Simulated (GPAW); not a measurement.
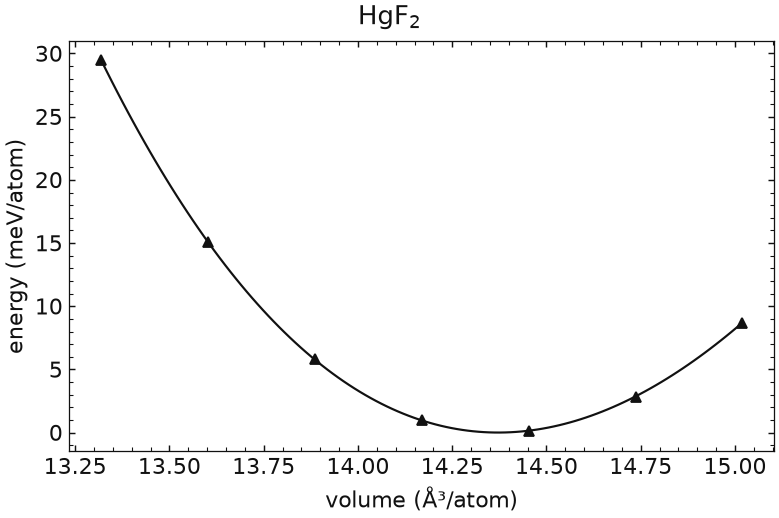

The picture above shows the energy against volume for HgF₂, space group Fm-3m (No. 225).

The given structure:
```
CELL_PARAMETERS angstrom
0.00000 2.77000 2.77000
2.77000 0.00000 2.77000
2.77000 2.77000 0.00000
ATOMIC_POSITIONS crystal
Hg 0.00000 0.00000 0.00000
F 0.75000 0.75000 0.75000
F 0.25000 0.25000 0.25000
```

Computed with GPAW 26.7.0: PAW DFT in plane waves, on a grid or in atomic orbitals, no spin polarisation; energies at scaled volumes of the given cell, shape and fractions fixed, counted from the fit's minimum, third-order Birch-Murnaghan fit. Level: r2SCAN.

k mesh 8×8×8; occupations Fermi–Dirac; smearing width 0.05 eV; potentials GPAW PAW data sets (gpaw data 1.2.1); wave cutoff 800 eV; program settings basis pw.

This calculation gives: equilibrium volume 14.37 Å³/atom and bulk modulus 105 GPa.

Now Hg is replaced by Cd on all its sites, which gives CdF₂ in the same structure. The second calculation uses k mesh 9×9×9. How do these quantities change?

The equilibrium volume falls from 14.37 to 13.04 Å³/atom (−9.3 %) and the bulk modulus rises from 105 to 113 GPa (+7.6 %).

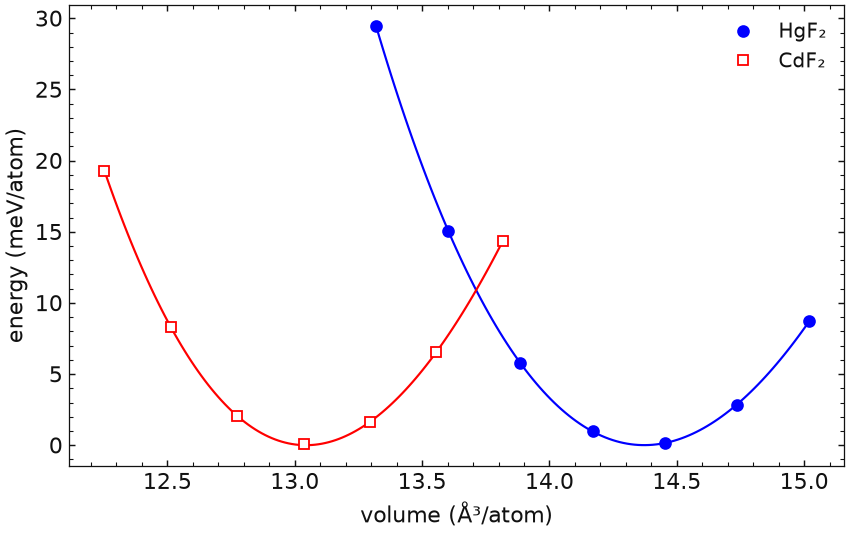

The two results together.

For HgF₂, limits of the calculation: the fit and the printed pressures don't fully agree, or the minimum lies near the end of the range; spin-orbit coupling left out, heavy elements.

For CdF₂, limits of the calculation: the fit and the printed pressures don't fully agree, or the minimum lies near the end of the range.

V0 and the bulk modulus come from third-order Birch–Murnaghan fits.

Cost: of two timed runs behind this (r2SCAN equation of state; inputs of 3 atoms), the shorter took 3.8 min of wall time and the longer 4.1 min, on 4 MPI ranks of Arm Neoverse V1. The hosts were shared with other jobs, which can slow a run.
